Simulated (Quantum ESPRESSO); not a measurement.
## Near-edge structure at the N K edge of WN2 (R-3m)

Aim: the near-edge shape at the N K edge of WN2 (R-3m), and what the core hole does to it.

Program: Quantum ESPRESSO 7.5. Level of theory: X-ray absorption near-edge structure, plane-wave PAW PBE, one-electron final states by a Lanczos continued fraction, without spin-orbit coupling. Results are calculated unless marked as measured.

## (1) Starting point

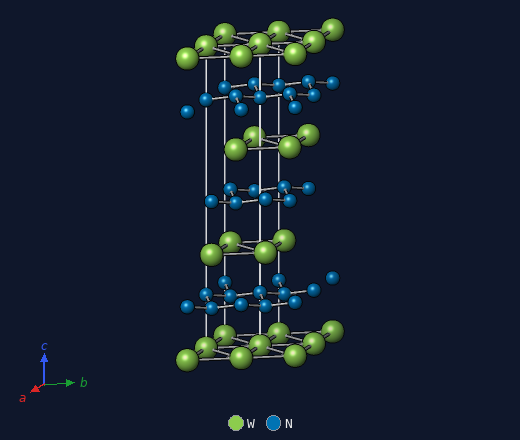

The starting structure, seen slightly off an axis (tungsten green, nitrogen blue). 2×2×1 cells are drawn. This picture shows the conventional cell, with its axes. Bonds to atoms that aren't drawn are left out. Some periodic images of atoms are drawn too.

Structure file:

```cif
data_structure
_symmetry_space_group_name_H-M 'R-3m:H'
_symmetry_Int_Tables_number 166
_cell_length_a 2.8900
_cell_length_b 2.8900
_cell_length_c 16.4000
_cell_angle_alpha 90.000
_cell_angle_beta 90.000
_cell_angle_gamma 120.000
_cell_volume 118.62
loop_
_atom_site_label
_atom_site_type_symbol
_atom_site_symmetry_multiplicity
_atom_site_Wyckoff_symbol
_atom_site_fract_x
_atom_site_fract_y
_atom_site_fract_z
_atom_site_occupancy
W1 W 3 a 0.00000 0.00000 0.00000 1
N1 N 6 c 0.00000 0.00000 0.82300 1
```

## (2) Ground state of the crystal

A plain self-consistent run shows whether there is a gap, which decides the set-up of the core-hole run.

The PAW data sets are made with ld1.x, with reconstruction data.

File scf.in:

```
&control
   calculation='scf', prefix='x', pseudo_dir='../pp', outdir='tmp', tprnfor=.true.
/
&system
   ibrav=0, nat=3, ntyp=3, nbnd=16
   ecutwfc=50, ecutrho=530
   occupations='smearing', smearing='mv', degauss=0.015
/
&electrons
   conv_thr=3.0e-08, electron_maxstep=120
   mixing_beta=0.5
/
ATOMIC_SPECIES
W 1.0 W.pbe-spn-kjpaw.UPF
N3 1.0 N.pbe-n-kjpaw.UPF
N 1.0 N.pbe-n-kjpaw.UPF
CELL_PARAMETERS angstrom
  1.44500000 0.83427114 5.46666667
  -1.44500000 0.83427114 5.46666667
  0.00000000 -1.66854228 5.46666667
ATOMIC_POSITIONS crystal
W    0.00000000 0.00000000 0.00000000
N3   0.82300000 0.82300000 0.82300000
N    0.17700000 0.17700000 0.17700000
K_POINTS automatic
11 11 11 0 0 0
```

The run is started by

```
OMP_NUM_THREADS=1 mpirun --oversubscribe --bind-to none -np 4 pw.x -nk 4 -in scf.in > scf.out
```

The log of the run:

```text
     [... banner and references ...]
using ibrav=0 with symmetry is DISCOURAGED, use correct ibrav instead

     G-vector sticks info
     --------------------

     Using Slab Decomposition

     bravais-lattice index     =            0
     lattice parameter (alat)  =      10.8010  a.u.
     unit-cell volume          =     266.8367 (a.u.)^3
     number of atoms/cell      =            3
     number of atomic types    =            3
     number of electrons       =        24.00
     number of Kohn-Sham states=           16
     kinetic-energy cutoff     =      50.0000  Ry
     charge density cutoff     =     530.0000  Ry
     scf convergence threshold =      3.0E-08
     mixing beta               =       0.5000
     number of iterations used =            8  plain     mixing
     Exchange-correlation= SLA  PW   PBX  PBC
                           (   1   4   3   4   0   0   0)

     celldm(1)=  10.800984  celldm(2)=   0.000000  celldm(3)=   0.000000
     celldm(4)=   0.000000  celldm(5)=   0.000000  celldm(6)=   0.000000

     crystal axes: (cart. coord. in units of alat)
               a(1) = (   0.252815   0.145963   0.956441 )
               a(2) = (  -0.252815   0.145963   0.956441 )
               a(3) = (   0.000000  -0.291926   0.956441 )

     reciprocal axes: (cart. coord. in units 2 pi/alat)
               b(1) = (  1.977728  1.141842  0.348514 )
               b(2) = ( -1.977728  1.141842  0.348514 )
               b(3) = ( -0.000000 -2.283684  0.348514 )

     ../pp/W.pbe-spn-kjpaw.UPF
     Pseudo is Projector augmented-wave + core cor, Zval = 14.0
     Shape of augmentation charge: PSQ
     Using radial grid of 1273 points,  6 beta functions with:
                l(1) =   0
                l(2) =   0
                l(3) =   1
                l(4) =   1
                l(5) =   2
[...]
Q(r) pseudized with 0 coefficients

     ../pp/N.pbe-n-kjpaw.UPF
     Pseudo is Projector augmented-wave + core cor, Zval =  5.0
     Shape of augmentation charge: PSQ
     Using radial grid of 1085 points,  4 beta functions with:
[...]
Q(r) pseudized with 0 coefficients

     ../pp/N.pbe-n-kjpaw.UPF
     Pseudo is Projector augmented-wave + core cor, Zval =  5.0
     Shape of augmentation charge: PSQ
     Using radial grid of 1085 points,  4 beta functions with:
[...]
l(2) =   0
                l(3) =   1
                l(4) =   1
     Q(r) pseudized with 0 coefficients

     atomic species   valence    mass     pseudopotential
     W                14.00     1.00000     W ( 1.00)
     N3                5.00     1.00000     N ( 1.00)
     N                 5.00     1.00000     N ( 1.00)

      6 Sym. Ops. (no inversion) found

   Cartesian axes

     site n.     atom                  positions (alat units)
         1        W      tau(   1) = (   0.0000000   0.0000000   0.0000000  )
         2        N3     tau(   2) = (  -0.0000000   0.0000000   2.3614526  )
         3        N      tau(   3) = (   0.0000000   0.0000000   0.5078701  )

     number of k points=   146  Marzari-Vanderbilt smearing, width (Ry)=  0.0150

     Number of k-points >= 100: set verbosity='high' to print them.

     Dense  grid:    54939 G-vectors     FFT dimensions: (  80,  80,  80)

     Smooth grid:    12749 G-vectors     FFT dimensions: (  50,  50,  50)

     Initial potential from superposition of free atoms

     starting charge      23.9994, renormalised to      24.0000
     Starting wfcs are   21 randomized atomic wfcs
     Checking if some PAW data can be deallocated...

     per-process dynamical memory:    84.0 Mb

     Self-consistent Calculation

     iteration #  1     ecut=    50.00 Ry     beta= 0.50
     Davidson diagonalization with overlap
     ethr =  1.00E-02,  avg # of iterations =  2.0

     Threshold (ethr) on eigenvalues was too large:
     Diagonalizing with lowered threshold

     Davidson diagonalization with overlap
     ethr =  6.00E-04,  avg # of iterations =  1.2

     total energy              =    -816.05587547 Ry
     estimated scf accuracy    <       0.14702035 Ry

     iteration #  2     ecut=    50.00 Ry     beta= 0.50
     Davidson diagonalization with overlap
     ethr =  6.13E-04,  avg # of iterations =  2.1

     total energy              =    -815.98602130 Ry
     estimated scf accuracy    <       0.63360686 Ry

     iteration #  3     ecut=    50.00 Ry     beta= 0.50
     Davidson diagonalization with overlap
     ethr =  6.13E-04,  avg # of iterations =  1.9

     total energy              =    -816.07375138 Ry
     estimated scf accuracy    <       0.17168160 Ry

     iteration #  4     ecut=    50.00 Ry     beta= 0.50
     Davidson diagonalization with overlap
     ethr =  6.13E-04,  avg # of iterations =  1.0

     total energy              =    -816.08216712 Ry
     estimated scf accuracy    <       0.00679462 Ry

     iteration #  5     ecut=    50.00 Ry     beta= 0.50
[...]
total energy              =    -816.08290501 Ry
     estimated scf accuracy    <       0.00027097 Ry

[...]
total energy              =    -816.08295102 Ry
[...]
total energy              =    -816.08295246 Ry
[...]
total energy              =    -816.08295274 Ry
[...]
iteration #  9     ecut=    50.00 Ry     beta= 0.50
     Davidson diagonalization with overlap
     ethr =  2.16E-09,  avg # of iterations =  2.0

     total energy              =    -816.08295282 Ry
     estimated scf accuracy    <       0.00000033 Ry

     iteration # 10     ecut=    50.00 Ry     beta= 0.50
     Davidson diagonalization with overlap
     ethr =  1.38E-09,  avg # of iterations =  1.0

     total energy              =    -816.08295283 Ry
     estimated scf accuracy    <       0.00000005 Ry

     iteration # 11     ecut=    50.00 Ry     beta= 0.50
     Davidson diagonalization with overlap
     ethr =  2.20E-10,  avg # of iterations =  1.7

     End of self-consistent calculation

     Number of k-points >= 100: set verbosity='high' to print the bands.

     the Fermi energy is    11.8083 ev

!    total energy              =    -816.08295284 Ry
     total all-electron energy =    -32504.296903 Ry
     estimated scf accuracy    <          2.3E-09 Ry
     smearing contrib. (-TS)   =       0.00015819 Ry
     internal energy E=F+TS    =    -816.08311103 Ry

     The total energy is F=E-TS. E is the sum of the following terms:
     one-electron contribution =     -34.40385815 Ry
     hartree contribution      =      29.38887289 Ry
     xc contribution           =     -50.63648535 Ry
     ewald contribution        =    -138.87454522 Ry
     one-center paw contrib.   =    -621.55709521 Ry

     convergence has been achieved in  11 iterations

     Forces acting on atoms (cartesian axes, Ry/au):

     atom    1 type  1   force =     0.00000000    0.00000000   -0.00003151
     atom    2 type  2   force =     0.00000000    0.00000000   -0.01401188
     atom    3 type  3   force =    -0.00000000    0.00000000    0.01404339

     Total force =     0.019838     Total SCF correction =     0.000041

     XML data file, charge density, pseudopotentials, collected wavefunctions

=------------------------------------------------------------------------------=
   JOB DONE.
=------------------------------------------------------------------------------=
```

The job ended after 38 s (4 MPI ranks of Intel Xeon Platinum 8488C (Sapphire Rapids), shared host; peak memory 0.18 GiB; 2.5 min of CPU time).

Absorbing atoms carry a label of their own (element plus a letter or digit), as the spectrum program needs them as separate species.

The mesh shows no gap, so the system is treated as a metal and the core electron is put at the Fermi level (neutral cell).

## (3) Spectrum without a core hole, N atom 2

This cheap baseline ignores the attraction of the hole: it shows the absorber's empty states as they are in the ground state.

The absorber has 3 N at 1.70 Å (pyramidal, site symmetry 3m).

File xspectra.in:

```
&input_xspectra
   calculation='xanes_dipole', edge='K'
   prefix='x', outdir='tmp', xiabs=2, xe0=11.8083
   xonly_plot=.false., x_save_file='xanes.sav'
   xniter=3000, xcheck_conv=20, xerror=0.005
   xcoordcrys=.false., xepsilon(1)=1, xepsilon(2)=0, xepsilon(3)=0
/
&plot
   xnepoint=413, xemin=-10, xemax=45, terminator=.true., cut_occ_states=.true.
   xgamma=0.4
/
&pseudos
   filecore='../N.wfc'
/
&cut_occ
   cut_desmooth=0.1, cut_stepl=0.05, cut_stepu=0.05, cut_ierror=1e-5
/
12 12 12 0 0 0
```

The run is started by

```
OMP_NUM_THREADS=1 mpirun --oversubscribe --bind-to none -np 4 xspectra.x -nk 4 -in xspectra.in > xspectra.out
```

The log of the run:

```text
     [... banner and references ...]
Reading input_file

     calculation: xanes_dipole

     xepsilon  [cartesian coordinates]:   1.000000   0.000000   0.000000

     xonly_plot: FALSE
        => complete calculation: Lanczos + spectrum plot

     filecore (core-wavefunction file): ../N.wfc

     main plot parameters:
        cut_occ_states: TRUE
        gamma_mode:  constant
        -> using xgamma [eV]:  0.40
        xemin [eV]: -10.00
        xemax [eV]:  45.00
        xnepoint:  413
        xe0 [eV]:  11.808300 (energy zero read in input file)

[...]
Results of STEP 1 successfully written in x_save_file
     x_save_file name:
     ->  xanes.sav
     x_save_file version:  2

     ... End STEP 1 ...

     ... Begin STEP 2 ...

     The spectrum is calculated using the following parameters:
        xe0 [eV]:   11.8083
        the occupied states are elimintate from the spectrum
        xemin [eV]: -10.00
        xemax [eV]:  45.00
        xnepoint:  413
        constant broadening parameter [eV]:    0.400
        Core level energy [eV]:  -409.9
         (from electron binding energy of neutral atoms in X-ray data booklet)

     Cross-section successfully written in xanes.dat

     ... End STEP 2 ...

                                END JOB XSpectra
```

It took 6.7 min on 4 MPI ranks; peak memory 0.2 GiB; 27 min of CPU time.

The N K spectrum, N atom 2, no core hole (energy from the energy zero of the input (xe0, at the border of filled and empty states); intensity scaled to a mean of 1 over the first 20 eV; the points at xe0, where the cut of filled states can leave a spike, are interpolated; polarised curves are means over the symmetry-equivalent atoms):

```tsv
E (eV)	isotropic	ε ⊥ c	ε ∥ c
-2.0	0.10	0.09	0.13
-0.5	0.38	0.29	0.56
1.0	1.76	1.06	3.15
2.5	1.78	1.91	1.52
4.0	2.57	3.40	0.90
5.5	2.62	3.61	0.64
7.0	0.81	1.00	0.41
8.5	0.51	0.49	0.54
10.0	0.31	0.28	0.37
11.5	0.28	0.31	0.21
13.0	0.62	0.79	0.30
14.5	0.53	0.59	0.41
16.0	0.29	0.24	0.37
17.5	0.39	0.18	0.82
19.0	0.48	0.30	0.85
20.5	0.35	0.27	0.51
22.0	0.40	0.22	0.75
23.5	0.39	0.32	0.52
25.0	0.30	0.20	0.49
26.5	0.30	0.24	0.43
28.0	0.38	0.38	0.39
29.5	0.49	0.53	0.42
31.0	0.42	0.45	0.35
```

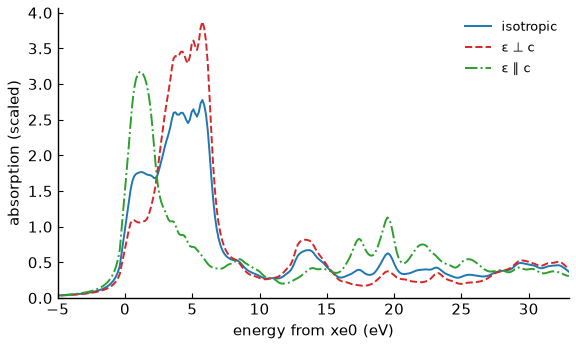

The N K edge, N atom 2, no core hole: main maxima at 3.8, 5.1 and 5.8 eV.

Main maxima below 24 eV (height): 1.2 eV (1.77), 3.8 eV (2.60), 5.1 eV (2.65), 5.8 eV (2.78), 13.6 eV (0.67) and 19.5 eV (0.63). A K edge sees empty p states on the absorber.

## (4) Another broadening

The final state's lifetime shortens with energy, so measured features broaden above the edge; the saved Lanczos coefficients are redrawn with a width that grows.

File xspectra_plot.in:

```
&input_xspectra
   calculation='xanes_dipole', edge='K'
   prefix='x', outdir='tmp', xiabs=2, xe0=11.8083
   xonly_plot=.true., x_save_file='xanes.sav'
   xniter=3000, xcheck_conv=20, xerror=0.005
   xcoordcrys=.false., xepsilon(1)=1, xepsilon(2)=0, xepsilon(3)=0
/
&plot
   xnepoint=413, xemin=-10, xemax=45, terminator=.true., cut_occ_states=.true.
   gamma_mode='variable', gamma_energy(1)=4, gamma_energy(2)=25, gamma_value(1)=0.3, gamma_value(2)=2.5
/
&pseudos
   filecore='../N.wfc'
/
&cut_occ
   cut_desmooth=0.1, cut_stepl=0.05, cut_stepu=0.05, cut_ierror=1e-5
/
12 12 12 0 0 0
```

The run is started by

```
OMP_NUM_THREADS=1 xspectra.x -in xspectra_plot.in > xspectra_plot.out
```

The log of the run:

```text
     [... banner and references ...]
Reading input_file
     -------------------------------------------------------------------------

     calculation: xanes_dipole

     xonly_plot: TRUE
        => only the spectrum plot

     main plot parameters:
        cut_occ_states: TRUE
        gamma_mode:  variable
        -> first, constant up to point ( 4.00, 0.30) [eV]
        -> then, linear up to point (25.00, 2.50) [eV]
        -> finally, constant up to xemax
        xemin [eV]: -10.00
        xemax [eV]:  45.00
        xnepoint:  413
[...]
xemin [eV]: -10.00
        xemax [eV]:  45.00
        xnepoint:  413
        energy-dependent broadening parameter:
         -> first, constant up to point ( 4.00, 0.30) [eV]
         -> then, linear up to point (25.00, 2.50) [eV]
         -> finally, constant up to xemax
        Core level energy [eV]:  -409.9
         (from electron binding energy of neutral atoms in X-ray data booklet)

     Cross-section successfully written in xanes.dat

     -------------------------------------------------------------------------
                                END JOB XSpectra
     -------------------------------------------------------------------------
[key lines of the parts left out:]
Fermi level [eV]:  12.1639
```

It took 34 s on 1 MPI rank; peak memory 0.16 GiB.

With a Lorentzian half width 0.3 eV up to 4 eV, rising linearly to 2.5 eV at 25 eV, the maxima are 0.8 eV (1.77), 3.6 eV (2.69), 4.2 eV (2.60), 5.1 eV (2.55), 5.6 eV (2.55) and 13.5 eV (0.52).

## (5) Reference energy of the supercell

The photon energy needs a difference of total energies, so the cell and mesh of the coming hole run are first run without a hole.

File scf.in:

```
&control
   calculation='scf', prefix='x', pseudo_dir='../pp', outdir='tmp', tprnfor=.true.
/
&system
   ibrav=0, nat=12, ntyp=2, nbnd=59
   ecutwfc=50, ecutrho=530
   occupations='smearing', smearing='mv', degauss=0.015
/
&electrons
   conv_thr=1.2e-07, electron_maxstep=120
   mixing_beta=0.5
/
ATOMIC_SPECIES
W 1.0 W.pbe-spn-kjpaw.UPF
N 1.0 N.pbe-n-kjpaw.UPF
CELL_PARAMETERS angstrom
  5.78000000 0.00000000 0.00000000
  2.89000000 -5.00562683 0.00000000
  2.89000000 1.66854228 -5.46666667
ATOMIC_POSITIONS crystal
W    0.00000000 0.00000000 0.00000000
W    0.00000000 0.50000000 0.00000000
W    0.50000000 0.00000000 0.00000000
W    0.50000000 0.50000000 0.00000000
N    0.64600000 0.17700000 0.53100000
N    0.64600000 0.67700000 0.53100000
N    0.14600000 0.17700000 0.53100000
N    0.14600000 0.67700000 0.53100000
N    0.35400000 0.82300000 0.46900000
N    0.35400000 0.32300000 0.46900000
N    0.85400000 0.82300000 0.46900000
N    0.85400000 0.32300000 0.46900000
K_POINTS automatic
6 6 6 0 0 0
```

The run is started by

```
OMP_NUM_THREADS=1 mpirun --oversubscribe --bind-to none -np 4 pw.x -nk 4 -in scf.in > scf.out
```

The log of the run:

```text
     [... banner and references ...]
[banner, memory and clock lines left out]
Found identity + (  0.0000 -0.5000  0.0000) symmetry
     This is a supercell, fractional translations are disabled
     using ibrav=0 with symmetry is DISCOURAGED, use correct ibrav instead

     G-vector sticks info

     bravais-lattice index     =            0
     lattice parameter (alat)  =      10.9226  a.u.
     unit-cell volume          =    1067.3467 (a.u.)^3
[...]
atom    1 type  1   force =     0.00000000    0.00000000    0.00000000
     atom    2 type  1   force =    -0.00000000   -0.00000000   -0.00000000
     atom    3 type  1   force =     0.00000000    0.00000000   -0.00000000
[...]
atom   11 type  2   force =    -0.00000000   -0.00000255    0.01978837
     atom   12 type  2   force =    -0.00000221    0.00000127    0.01978837

     Total force =     0.055969     Total SCF correction =     0.000382

     XML data file, charge density, pseudopotentials, collected wavefunctions
[key lines of the parts left out:]
!    total energy              =   -3264.32810675 Ry
the Fermi energy is    11.8326 ev
convergence has been achieved in  11 iterations
```

Elapsed: 79 s, on 4 MPI ranks; peak memory 0.39 GiB; 5.3 min of CPU time.

Reference energy: -1768973.905 eV with the cores included.

(Part 1 of 3 ends here.)

[Banner, clock and machine lines of the logs are left out without a mark of their own.]

[Logs are printed without paths, hosts, clocks, repeated set-up lines and the standing remarks that a program may print on its own settings, such as how far it seeks lower states.]

[Hosts, paths, dates, database ids (printed as entryN), source tags and the programs' standing remarks are cut or masked in the printed files.]

[Lists of maxima count a maximum above −3 eV only where it reaches 4 % of the highest in the window and stands out from its surroundings by 2 % of it (1.5 % where it reaches 55 %); shoulders and weaker maxima are passed over, and of the rest the first, up to two pre-edge ones and the few strongest are named.]
